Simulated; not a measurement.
# Vibrational modes of MnSi

MnSi (space group P2₁3, No. 198); a = 4.517 Å. Drawn are three of the zone-centre modes. The arrows give direction and relative size of each atom's displacement. Modes computed with PBE by linear response (a plane-wave cutoff of 420 eV and 8 × 8 × 8 k-points), at the computed lattice constants.

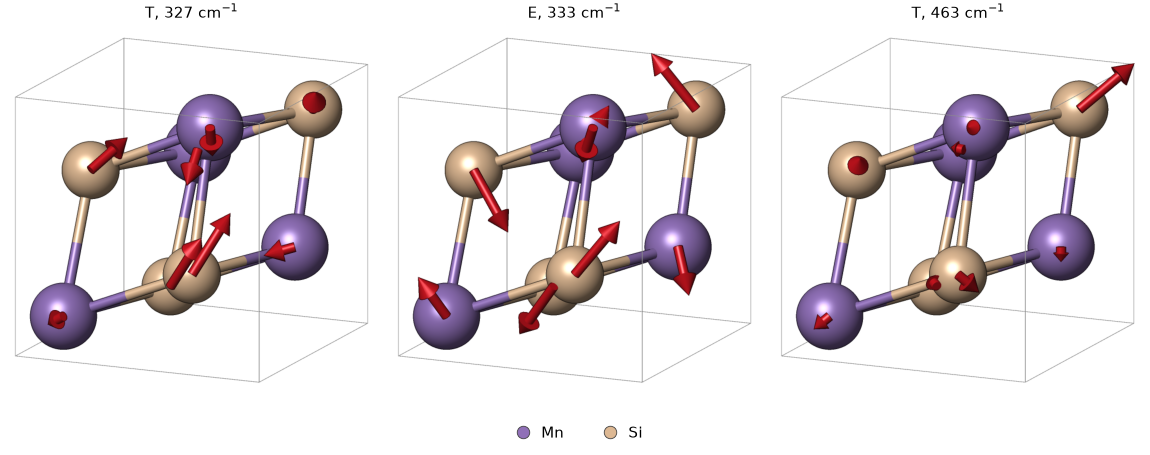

The T mode at 327 cm⁻¹ is threefold, so the motion can also point elsewhere; in it Si has 59 % of the kinetic energy. The E mode at 333 cm⁻¹ is twofold, so the motion can also point elsewhere; in it Mn has 51 % of the kinetic energy. The T mode at 463 cm⁻¹ is threefold, so the motion can also point elsewhere; in it Si has 77 % of the kinetic energy.

The run is spin-polarised and ferromagnetic; other magnetic orders weren't compared here.

Measured cost: 11 s on 1 × NVIDIA GB200 with 16 threads of Arm Neoverse V2, shared host (DFPT phonons, PBE, spin-polarised, MnSi, 8 atoms, k-mesh 8×8×8, cutoff 420 eV).
